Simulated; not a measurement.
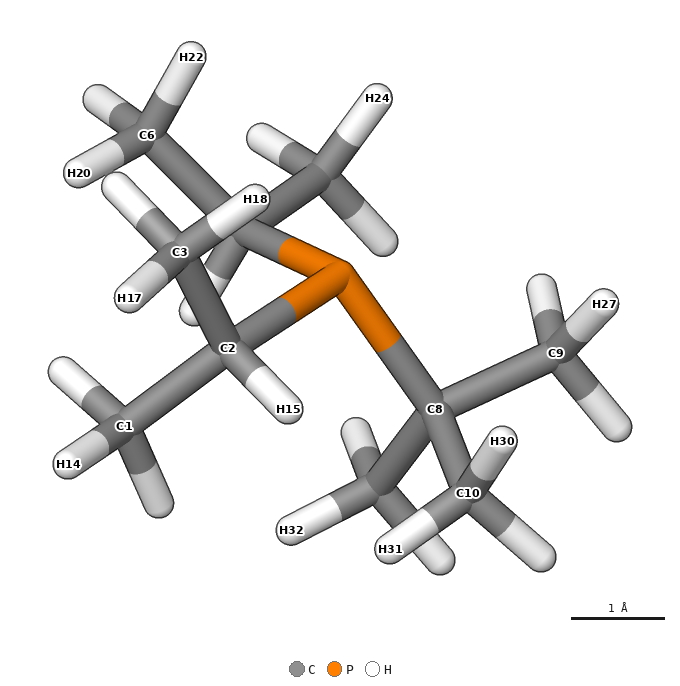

The structure as given in the input (stick view, seen at a tilt; atoms are numbered from 1 in the order of the input).

**Single-point calculation of C$_{10}$H$_{23}$P**

System: C$_{10}$H$_{23}$P, multiplicity 9.
Method: UKS wB97M-V/6-31G.

Some settings of this run were made unusual or wrong on purpose. The geometry comes from this level: PBE0-D4/def2-TZVP.

### Input file
```yaml
crystal:
  periodic: [false, false, false]
  atoms:
    - {symbol: C, position_ang: [0.740346, 0.365187, 2.301219]}
    - {symbol: C, position_ang: [0.421577, 1.331426, 1.169427]}
    - {symbol: C, position_ang: [-0.395407, 2.523850, 1.663994]}
    - {symbol: P, position_ang: [-0.328265, 0.639064, -0.400374]}
    - {symbol: C, position_ang: [-1.474455, -0.702333, 0.206070]}
    - {symbol: C, position_ang: [-2.572655, -0.096263, 1.073717]}
    - {symbol: C, position_ang: [-2.120889, -1.434568, -0.964857]}
    - {symbol: C, position_ang: [1.098914, -0.303109, -1.223040]}
    - {symbol: C, position_ang: [0.736114, -0.411469, -2.707426]}
    - {symbol: C, position_ang: [2.367197, 0.542773, -1.129401]}
    - {symbol: C, position_ang: [1.390744, -1.693435, -0.669285]}
    - {symbol: H, position_ang: [-0.155927, -0.129480, 2.682114]}
    - {symbol: H, position_ang: [1.441996, -0.412179, 1.996406]}
    - {symbol: H, position_ang: [1.192278, 0.903428, 3.140928]}
    - {symbol: H, position_ang: [1.366881, 1.748223, 0.809089]}
    - {symbol: H, position_ang: [-1.361479, 2.225703, 2.074551]}
    - {symbol: H, position_ang: [0.147950, 3.047615, 2.456872]}
    - {symbol: H, position_ang: [-0.587050, 3.232243, 0.855764]}
    - {symbol: H, position_ang: [-0.910035, -1.423602, 0.807114]}
    - {symbol: H, position_ang: [-2.193629, 0.307062, 2.012201]}
    - {symbol: H, position_ang: [-3.315122, -0.861092, 1.321447]}
    - {symbol: H, position_ang: [-3.089758, 0.710233, 0.545704]}
    - {symbol: H, position_ang: [-1.407185, -2.012211, -1.551846]}
    - {symbol: H, position_ang: [-2.616471, -0.729984, -1.639008]}
    - {symbol: H, position_ang: [-2.879040, -2.131629, -0.594648]}
    - {symbol: H, position_ang: [1.541428, -0.921068, -3.248271]}
    - {symbol: H, position_ang: [0.601038, 0.578722, -3.147935]}
    - {symbol: H, position_ang: [-0.183450, -0.973057, -2.875313]}
    - {symbol: H, position_ang: [3.123835, 0.136110, -1.808607]}
    - {symbol: H, position_ang: [2.185408, 1.580831, -1.423539]}
    - {symbol: H, position_ang: [2.794887, 0.539021, -0.124829]}
    - {symbol: H, position_ang: [1.679412, -1.666968, 0.382339]}
    - {symbol: H, position_ang: [2.222292, -2.141139, -1.225517]}
    - {symbol: H, position_ang: [0.538518, -2.367904, -0.765093]}
basis:
  gaussian: {orbitals: 6-31G, nuclear_model: gaussian}
magnetization: {spin_polarized: true, initial_magnetization: 8}
hamiltonian: {xc: {name: wB97M-V}}
```

Hardware: 11 CPU threads, shared host.

Launched with:
```bash
dft run in.yaml --threads 11 --pin off --events-out ev --progress --plain --max-ram 166912MiB --backend cpu
```

### The program's output
```
Functional definition: wB97M-V
  name "wB97M-V"
  cite "Mardirossian & Head-Gordon, J. Chem. Phys. 144, 214110 (2016) doi:10.1063/1.4952647"
  cite "Becke, J. Chem. Phys. 107, 8554 (1997) doi:10.1063/1.475007"
  cite "Vydrov & Van Voorhis, J. Chem. Phys. 133, 244103 (2010) doi:10.1063/1.3521275"
  # Of w^i u^j: cxij and so on, Table III.
  parameter omega = 0.3/bohr
  parameter cx = 0.15
  parameter cx01 = 1.007
  parameter cx10 = 0.259
  parameter css00 = 0.443
  parameter css04 = -1.437
  parameter css10 = -4.535
  parameter css20 = -3.390
  parameter css43 = 4.278
  parameter cos00 = 1.000
  parameter cos10 = 1.358
  parameter cos20 = 2.924
  parameter cos21 = -8.812
  parameter cos60 = -1.390
  parameter cos61 = 9.142
  parameter b = 6.0
  parameter c = 0.01
  gx(w, u) = 1 - cx + cx01*u + cx10*w
  gss(w, u) = css00 + css04*u^4 + css10*w + css20*w^2 + css43*w^4*u^3
  gos(w, u) = cos00 + cos10*w + (cos20 + cos21*u)*w^2 + (cos60 + cos61*u)*w^6
  exchange = spin_sum(e_x_unif_sr(omega)*gx(b97_w, b97_u_x)) + cx*exact_x_sr(omega) + exact_x_lr(omega)
  correlation = spin_sum(e_c_pw_mod_same_spin*gss(b97_w, b97_u_same))
      + integral(e_c_pw_mod_opposite_spin*gos(b97_w_opposite, b97_u_opposite)) + vv10(b, c)
2146 factors; integrals over basis functions are off by at most 1.6e-4 eV
710 factors; integrals over basis functions are off by at most 3.3e-6 eV
mean field evaluation 1: about -19982.8809 eV, gradient 3.4e1 eV
mean field evaluation 2: about -19986.6928 eV, gradient 2.4e1 eV
mean field evaluation 4: about -19989.7918 eV, gradient 3.3e0 eV
mean field evaluation 8: about -19990.6029 eV, gradient 9.5e-1 eV
mean field evaluation 16: about -19990.8859 eV, gradient 1.3e-1 eV
mean field evaluation 32: about -19990.8881 eV, gradient 2.0e-5 eV
mean field evaluation 64: about -19990.7517 eV, gradient 1.1e0 eV
mean field -19990.88813900 eV, -734.6515887977 hartree, gradient 9.4e-6 eV, S^2 20.007489; 6 other end points of the search recorded, 0 dependent functions left out
reference -19990.88818659 eV, -734.6515905464 hartree; 53, 45 occupied and 96, 104 virtual orbitals, 2146 factors
Total energy: -19990.88818659 eV, -734.6515905464 hartree
```

### Outcome

- outcome: converged
- total energy: −19990.8882 eV
- ⟨S²⟩: 20.007
- SCF solution under orbital rotations: stable
- wall time: 56 s (CPU time 8.5 min)
- peak memory: 2 GiB

The input was spoiled on purpose: spin. The run converged all the same; its numbers are those of the faulty input and shouldn't be used.

Hardware used: 11 threads of AMD EPYC 7R13. The machine was shared with other jobs. The program was a development build.
